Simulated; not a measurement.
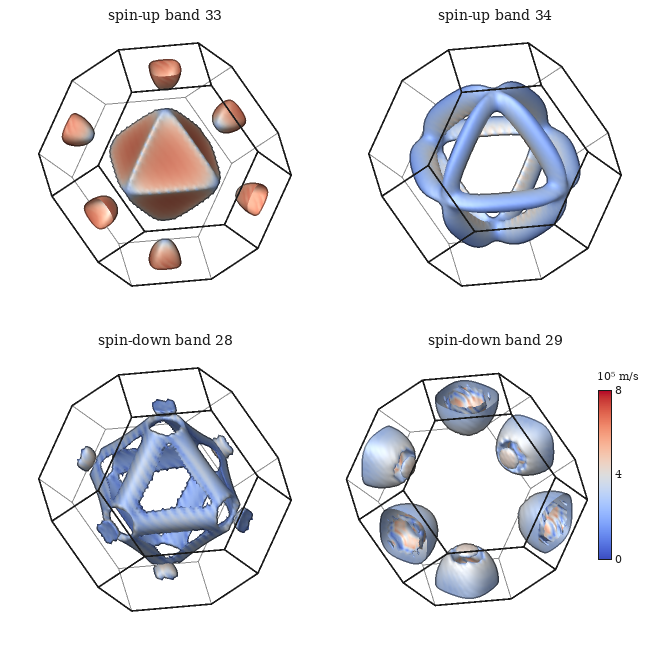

Fermi surface of VFe3 (Fm-3m) (the four sheets of greatest area among five bands), coloured by the Fermi speed.

All numbers here come from DFT LDA, scalar-relativistic, plane waves, PAW; levels and slopes on a dense k mesh at the converged density. Collinear spin polarisation. k mesh for the levels: 34×34×34. Unrelaxed database geometry (residual pressure −24 GPa). Sheets, masses and frequencies are those of this strained cell. The cell comes from a database of computed structures, not from a measurement.

How fast are the electrons on each sheet?

Answer. Spin-up band 33: 3.1 to 6.4 × 10⁵ m/s over most of the sheet, 5.1 × 10⁵ m/s on average over states. Spin-up band 34: 1.8 to 4.4 × 10⁵ m/s over most of the sheet, 2.6 × 10⁵ m/s on average over states. Spin-down band 28: 1.1 to 3.9 × 10⁵ m/s over most of the sheet, 2.4 × 10⁵ m/s on average over states. Spin-down band 29: 1.6 to 5.1 × 10⁵ m/s over most of the sheet, 3.3 × 10⁵ m/s on average over states.

Which of these bands adds most to the density of states at the Fermi level?

Answer. Spin-down band 28, with 1.3 of 3.0 states/eV per cell.

The run ends with a net moment of 4.9 μB a cell, the order reached from its starting moments, not necessarily the lowest. A band edge lies within 0.03 eV of the Fermi level, so pockets and density of states there aren't settled.

Cost: the run behind this (4 atoms in its input) needed 3.5 min of wall time on one thread of Arm Neoverse V1, with a peak memory of 1.6 GiB. The command was `dft run input.yaml --threads 1 --pin off --max-ram 3072MiB --backend cpu --events-out ev --progress --plain --runs-dir out`. The host was shared, so the time is rough. The program was a development build.
